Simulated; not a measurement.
# Magnons of CoPd

CoPd in the trigonal space group R3̄m, a = 2.692 Å and c = 12.882 Å. Magnons computed with PBEsol, from exchange couplings between the atomic moments.

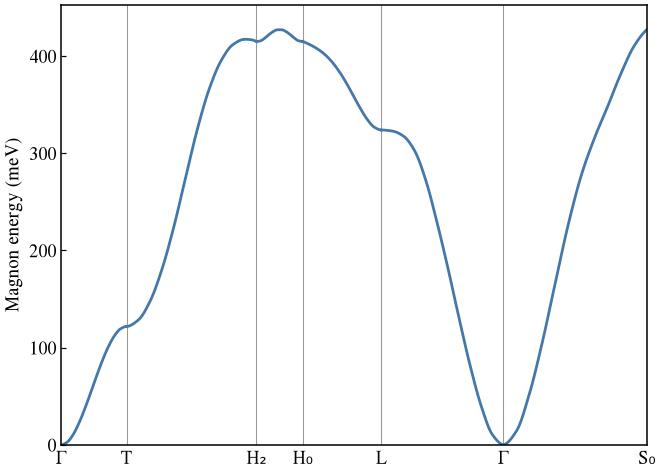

The order computed is ferromagnetic, with moments of 1.97 μB on Co and 0.31 μB on Pd. Of the magnetic orders that were compared for this material it has the lowest energy; the real crystal may still order differently. The energies reach up to 427.2 meV, at S₀. From Γ towards T the energy starts as the square of the wavevector, as it should in a ferromagnet. The calculation is adiabatic: no gap from magnetic anisotropy, and no damping, which in a metal can wash out the upper branches.

The structure is taken as given: this run doesn't tell whether it is the form that the compound takes at room conditions.

Cost of the run (SCF, exchange couplings and bands, from a saved state, PBEsol, spin-polarised, CoPd, 2 atoms, k-mesh 18×18×18, cutoff 420 eV): 38 min of wall time on 4 threads of Arm Neoverse V2, shared host. The earlier runs whose files it reads are not counted.
